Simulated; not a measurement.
## ZnS with a Zn vacancy: spectral function in the small cell's zone

Wanted: the spectral function A(k,E) of ZnS with a Zn vacancy along the parent's path.

Main program and level: unnamed code; DFT, PBE, plane-wave PAW, default files, scalar-relativistic.

The database entry behind the starting cell differs from later determinations by our own check (about 0.4 % short), so it need not match the best structure at ambient conditions.

### 1. The host crystal

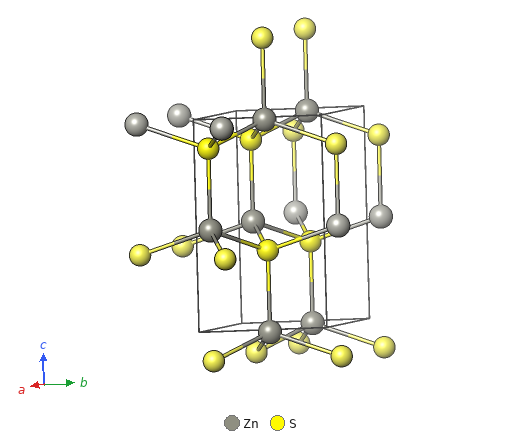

The cell as given, slightly off an axis (zinc grey, sulfur yellow). 2×1×1 cells are drawn. Some periodic images of atoms are drawn too.

### 2. The host crystal

The perfect host is the reference for the supercell.

input.yaml reads:

```yaml
crystal:
  lattice:
    - [3.811, 0.0, 0.0]
    - [-1.9055, 3.3004228138, 0.0]
    - [0.0, 0.0, 6.234]
  atoms:
    - { symbol: Zn, position: [0.6666666667, 0.3333333333, 0.5] }
    - { symbol: Zn, position: [0.3333333333, 0.6666666667, 0.0] }
    - { symbol: S, position: [0.6666666667, 0.3333333333, 0.885] }
    - { symbol: S, position: [0.3333333333, 0.6666666667, 0.385] }
kpoints:
  mp_grid: { grid: [12, 12, 6] }
  band_path:
    path:
      - [0.0, 0.0, 0.0]
      - [0.5, 0.0, 0.0]
      - [0.333333, 0.333333, 0.0]
      - [0.0, 0.0, 0.0]
      - [0.0, 0.0, 0.5]
      - [0.5, 0.0, 0.5]
      - [0.333333, 0.333333, 0.5]
    npoints: 11
scf:
  occupations: { method: fermi_dirac, width: 0.02 }
  n_extra_bands: 12
hamiltonian:
  xc: pbe
  pseudopotentials: { kind: paw }
output:
  forces: true
  stress: true
  dos:
    projected: true
    de: 0.05
    e_range: [-30, 12]
    nscf_kmesh: { grid: [12, 12, 6] }
  fatbands: true
```

Started as:

```bash
dft run input.yaml --threads 4 --pin off --max-ram 12288MiB --backend cpu --events-out ev --progress --plain --runs-dir out
```

Numbers of over 12 decimals in the logs are rounded to 6 here.

What it wrote:

```text
scf.n_extra_bands = 12 over 18 filled bands (N_el = 36.0): the run solves 30 bands
Engine: dft, x86_64-unknown-linux-gnu
Pseudopotentials: kind: paw
Pseudopotential: Zn, paw, valence charge 12, recommended cutoff 420 eV (normal), Zn.paw
Pseudopotential: S, paw, valence charge 6, recommended cutoff 420 eV (normal), S.paw
Functional definition: PBE
  parameter kappa = 0.804
  parameter beta = 0.066725
  exchange = pbe_x(kappa = kappa, mu = beta*pi^2/3)
  correlation = pbe_c(beta = beta)
Crystal: 4 atoms, lattice volume = 78.411 Å³
Basis set: ecut = 420 eV, 1521 PW (Γ), exchange–correlation on 54×54×90 points (8 copies of the dense FFT grid, shifted against one another)
Bands: 30, of which v1, the nominal top of the filled ones, is band 18 counted from 1 (17 counted from 0)
Symmetry: 12 space group operations
Space group: P63mc (ITA 186), of the structure as read, at distance tolerance 4.3e-5 Å
k-points: 76 of 864 (time reversal used)
Non-local potential: Zn, projectors of the file, l = 0: 2, l = 1: 2, l = 2: 3, l = 3: 1
Non-local potential: S, projectors of the file, l = 0: 2, l = 1: 2, l = 2: 2
PAW form: soft (Blöchl's): semilocal exchange-correlation on the pseudo side does not see the compensation charge
PAW one-centre angular grid: Zn, 590 points (default); XC on 64 Gauss nodes
PAW one-centre angular grid: S, 110 points (default); XC on 64 Gauss nodes
Initial density: superposition of atomic densities (neutral atoms: chi_scale 0, normalization atom), corrected by the library's trained network
Initial wavefunctions: pseudopotential atomic-orbital guess
Functional: x = pbe(κ = 0.804, μ = 0.219515), c = pbe(β = 0.066725)
SCF iter   1: F=—  HF=-8445.420636 eV  |F-HF|=—  |Δ(HF+E_count)|=         —  Δρ=4.75e-4  dr2=1.13e-4  ethr=1.77e-3  ⟨swp⟩=6.4  Hψ=11440  notcnv=0  defer=52
preconditioner: auto → Resta (q_TF=auto, 2.396 Å⁻¹)  ε∞=4.2  [insulator: Δε(μ)=2.243 eV  Ē_g=13.958 eV  σ=0.020 eV  W_gap=1.00  n_scr=22 (ndim 8)  ℏωp=25.2 eV  f_vac=0.040  D(μ)=0.00/eV (n_scr^D=0)  ε∞_Penn≈4.2]
SCF iter   2: F=—  HF=-8445.420743 eV  |F-HF|=—  |Δ(HF+E_count)|=   1.06e-4  Δρ=5.22e-4  dr2=1.80e-4  ethr=3.14e-7  ⟨swp⟩=2.5  Hψ=4628  notcnv=0  defer=282
SCF iter   3: F=—  HF=-8445.420772 eV  |F-HF|=—  |Δ(HF+E_count)|=   2.94e-5  Δρ=2.18e-4  dr2=3.69e-5  ethr=3.14e-7  ⟨swp⟩=2.0  Hψ=3063  notcnv=0  defer=282
SCF iter   4: F=—  HF=-8445.420750 eV  |F-HF|=—  |Δ(HF+E_count)|=   2.21e-5  Δρ=1.09e-4  dr2=9.64e-6  ethr=1.02e-7  ⟨swp⟩=2.0  Hψ=3227  notcnv=0  defer=282
SCF iter   5: F=—  HF=-8445.420747 eV  |F-HF|=—  |Δ(HF+E_count)|=   3.30e-6  Δρ=3.75e-5  dr2=9.55e-7  ethr=2.68e-8  ⟨swp⟩=2.0  Hψ=3075  notcnv=0  defer=282
SCF iter   6: F=-8445.420747 eV  HF=-8445.420747 eV  |F-HF|=2.85e-8  |Δ(HF+E_count)|=   3.90e-7  Δρ=1.16e-5  dr2=7.68e-8  ethr=2.78e-10  ⟨swp⟩=7.6  Hψ=11466  notcnv=0
SCF 1 converged in 6 iterations: F = -8445.420747 eV  dr2 = 7.68e-8
  greatest PAW one-centre occupation: 0.984 electrons in one spin orbital (limit 2), on the Zn atom at site 1 (counted from 0), in its partial waves of l = 2
NSCF: frozen V_eff on 67 k-points
NSCF: frozen V_eff on 76 k-points
SCF converged after 6 iterations
Free energy (F): -8445.420747 eV
Harris-Foulkes:  -8445.420747 eV  (|F-HF|=2.85e-8)
Internal energy: -8445.420747 eV  (E = F + TS)
E sigma→0 (E₀):  -8445.420747 eV
Fermi energy:    6.999834 eV
--- Per-component energies (eV) ---
  E_band       = 12.305056
  E_kinetic    = 477.238509
  E_local      = -4081.363680  (includes V_loc(G=0)·N_el)
  E_nonlocal   = 1285.434153
  E_hartree    = 1707.465600
  E_xc         = -469.097648
  E_vxc        = -279.502801  (∫ρ·V_xc dr)
  E_paw        = -4856.933519  (= ΣΔE_a)
  E_vpaw       = -804.425504  (= ΣTr[D̂ρ^β])
  E_aug_tail   = -0.000743  (compensation charges beyond the density's cutoff)
  E_ewald      = -2508.163419
  E_smearing   = -0.000000  (= −TS)
  E_closure    = -0.000000  (closes the sum)
  Σ components = -8445.420747   (vs F -8445.420747, Δ=0.00e0)
--- Forces (eV/Å), atoms counted from 1 ---
  atom   1  Zn     0.00000000     0.00000000     0.31933637
  atom   2  Zn    -0.00000000    -0.00000000     0.31933637
  atom   3  S      0.00000000     0.00000000    -0.31934844
  atom   4  S     -0.00000000    -0.00000000    -0.31934844
  max |Σ_I F_I| component: 2.41e-5 eV/Å
--- Stress (GPa, compression-positive) ---
        3.004755      -0.000000      -0.000000
       -0.000000       3.004755      -0.000000
        0.000000       0.000000       0.983994
  P = ⅓ Tr σ = 2.3312 GPa (23.312 kbar)
--- Band table (eV; the first three rows and the last of 76) ---
  k-point 0: bands = [... 14 lower, 5.0086, 5.8550, 5.8550, 5.8659, 8.1135, 8.8580, 12.1423, 12.1423, ... 8 higher]
  k-point 1: bands = [... 14 lower, 5.0611, 5.2936, 5.7934, 5.7934, 8.6116, 8.9329, 12.1782, 12.1782, ... 8 higher]
  k-point 2: bands = [... 14 lower, 5.2071, 5.2071, 5.6293, 5.6293, 9.1396, 9.2778, 12.0977, 12.3105, ... 8 higher]
  k-point 75: bands = [... 14 lower, 2.7566, 2.7566, 4.6120, 4.6120, 10.3982, 10.3982, 12.3351, 12.3351, ... 8 higher]
```

Elapsed: 5.6 s, on 4 threads of Intel Xeon 6975P-C (Granite Rapids), shared host; peak memory 0.51 GiB; 19 s of CPU time.

This step gave:

- free energy: -8445.4207 eV
- Fermi energy: 7.000 eV
- symmetry operations: 12
- pressure: 2.331 GPa
- gap on the k-mesh: 2.248 eV
- zero of energy: valence-band maximum
- share of occupied states in no projected shell: 0.0106 of the occupied states in the window
- gap on the path: 2.248 eV
- least direct gap on the path: 2.248 eV
- valence top on path: 0 eV

Electronic bands along the path, in eV, zero at the valence-band maximum; v1 is the highest filled band, c1 the lowest empty one:

| point | v4 | v3 | v2 | v1 | c1 | c2 | c3 | c4 |
| --- | --- | --- | --- | --- | --- | --- | --- | --- |
| Γ | -0.86 | -0.01 | -0.01 | 0.00 | 2.25 | 2.99 | 6.28 | 6.28 |
| M | -3.15 | -2.25 | -1.56 | -0.98 | 3.61 | 4.26 | 5.17 | 7.11 |
| K | -3.87 | -2.21 | -2.21 | -2.21 | 4.47 | 5.91 | 5.91 | 7.88 |
| Γ | -0.86 | -0.01 | -0.01 | 0.00 | 2.25 | 2.99 | 6.28 | 6.28 |
| A | -0.45 | -0.45 | -0.45 | -0.45 | 3.51 | 3.51 | 6.70 | 6.70 |
| L | -1.66 | -1.66 | -1.53 | -1.53 | 3.61 | 3.61 | 5.13 | 5.13 |
| H | -3.11 | -3.11 | -1.25 | -1.25 | 4.53 | 4.53 | 6.47 | 6.47 |

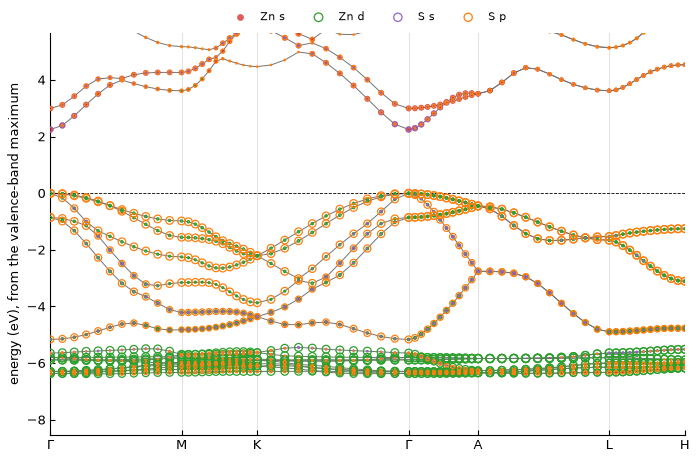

Electronic bands along the path; dots are coloured as in the legend, and their area grows with the weight.

The spectra weight each projected shell by its atomic cross section (Dirac–Hartree–Slater) and angular factor, for linear light with the analyser at 54.7° from the polarisation. Broadening, on top of any smearing of the DOS itself: a Gaussian of 0.6 eV and a Lorentzian of 0.1 eV plus 0.03 times the binding energy (full widths), Fermi edge at 20 K. Curves are cut 10 eV under the photon energy, above any shell that the free atom's threshold puts out of reach, or at the lower edge of the window: 11 eV at 21.2 eV, 14.7 eV at 100 eV, 14.7 eV at 900 eV, 14.7 eV at 1486.7 eV and 14.7 eV at 5950 eV. Dipole terms alone, which is rough above 3 keV; no background, satellites or final-state effects.

Share of each shell in the spectrum's area (%), by photon energy:

| shell | 21.2 eV | 100 eV | 900 eV | 1486.7 eV | 5950 eV |
| --- | --- | --- | --- | --- | --- |
| Zn 4s | 0.1 | 0.2 | 1.0 | 2.1 | 11.3 |
| Zn 3d | 40.7 | 89.6 | 83.4 | 76.0 | 36.9 |
| S 3s | 0.0 | 2.5 | 7.3 | 12.6 | 42.6 |
| S 3p | 59.0 | 7.7 | 8.2 | 9.2 | 9.0 |

Cross sections used, in Mb an electron:

| shell | 21.2 eV | 100 eV | 900 eV | 1486.7 eV | 5950 eV |
| --- | --- | --- | --- | --- | --- |
| Zn 4s | 0.018 | 0.026 | 1.0e-3 | 4.0e-4 | 2.2e-5 |
| Zn 3d | 0.39 | 0.78 | 0.006 | 0.0011 | 5.4e-6 |
| S 3s | - | 0.12 | 0.0028 | 9.8e-4 | 3.4e-5 |
| S 3p | 1.1 | 0.13 | 0.0011 | 2.5e-4 | 2.5e-6 |

At this level the gap is 2.25 eV on the path.

(Continued in part 2 of 4.)

[Logs are printed without paths, hosts, clocks, repeated set-up lines and the standing remarks that a program may print on its own settings, such as how far it seeks lower states.]

[Hosts, paths, dates, database ids (printed as entryN), source tags and the programs' standing remarks are cut or masked in the printed files.]

[Maps of the electrostatic potential energy from the program leave out the sawtooth potential of an applied field or a dipole correction, so their vacuum need not be flat; work functions include it.]
